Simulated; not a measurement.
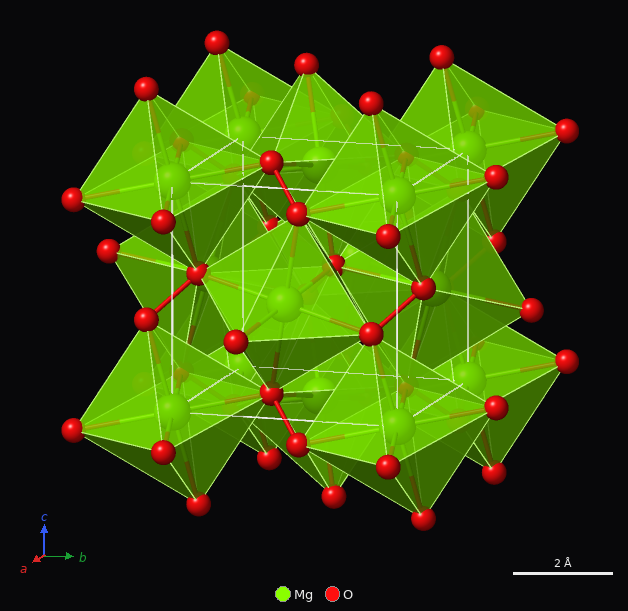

Crystal structure, polyhedral style, seen slightly off an axis. The lines enclose the conventional unit cell; boundary atoms appear with their images. Some atoms of the next cells are drawn as well.

MgO2, space group Pa-3 (No. 205), a = 4.77 Å, b = 4.77 Å, c = 4.77 Å, α = 90.00°, β = 90.00°, γ = 90.00°.

Calculation details: unnamed code, DFT LDA, scalar-relativistic, plane waves, PAW; a 420 eV plane-wave basis, Brillouin-zone sampling on a 6×6×6 mesh, no spin polarisation.

Q: Is it conducting or gapped at this level?

A: An insulator at this level, with a gap of 4.13 eV on the k-mesh (the true edges may lie between mesh points, so the gap can be somewhat smaller).

Q: Under what pressure is the structure?

A: The computed pressure is 0.0 GPa, close to zero.

The model was built from a structure listed in the Materials Project. Earlier steps of the study, as a rule a relaxation of our own, may have changed the cell and positions, so they can lie some per cent off the listed ones. It was the input of a calculation with the program.

Cost: the run behind this (12 atoms in its input, 2 SCF iterations) needed 4.2 s on 4 threads of Intel Xeon at 2.5 GHz (Skylake/Cascade Lake), with a peak memory of 0.49 GiB. The host was shared, so the time is rough. The program was a development build.
